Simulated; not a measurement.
# Neighbours in H₃ClO, shell by shell

H₃ClO (space group R3m, No. 160); a = 4.738 Å and c = 9.769 Å. This is the relaxed structure, by PBEsol.

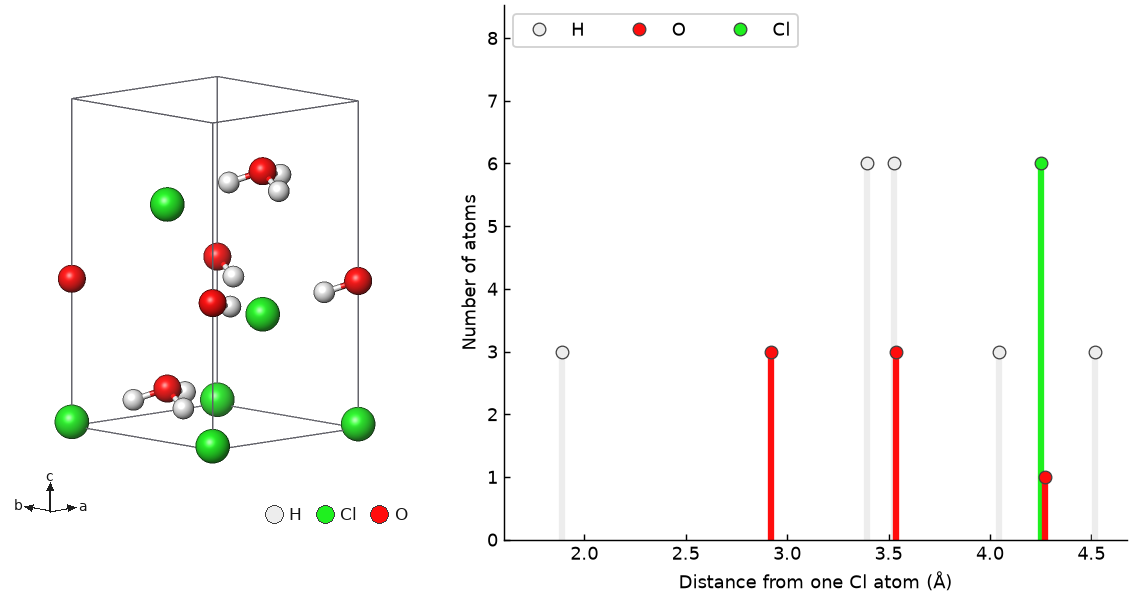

Counting outward from one Cl, the atoms come in shells: 3 H at 1.89 Å, 3 O at 2.92 Å, 6 H at 3.40 Å and 6 H at 3.53 Å. These are the distances at which a pair distribution function of the crystal peaks. The nearest other Cl atoms lie 4.25 Å away, 2.25 times as far as the first shell.

| distance (Å) | element | atoms |
| --- | --- | --- |
| 1.889 | H | 3 |
| 2.918 | O | 3 |
| 3.395 | H | 6 |
| 3.529 | H | 6 |
| 3.536 | O | 3 |
| 4.046 | H | 3 |
| 4.253 | Cl | 6 |
| 4.273 | O | 1 |
| 4.518 | H | 3 |

The structure is taken as given: this run doesn't tell whether it is the form that the compound takes at room conditions.

Measured cost: 43 s on 4 threads of Arm Neoverse N1, shared host (cell relaxation, PBEsol, H3ClO, 5 atoms, k-mesh 6×6×6, cutoff 1142.9 eV).
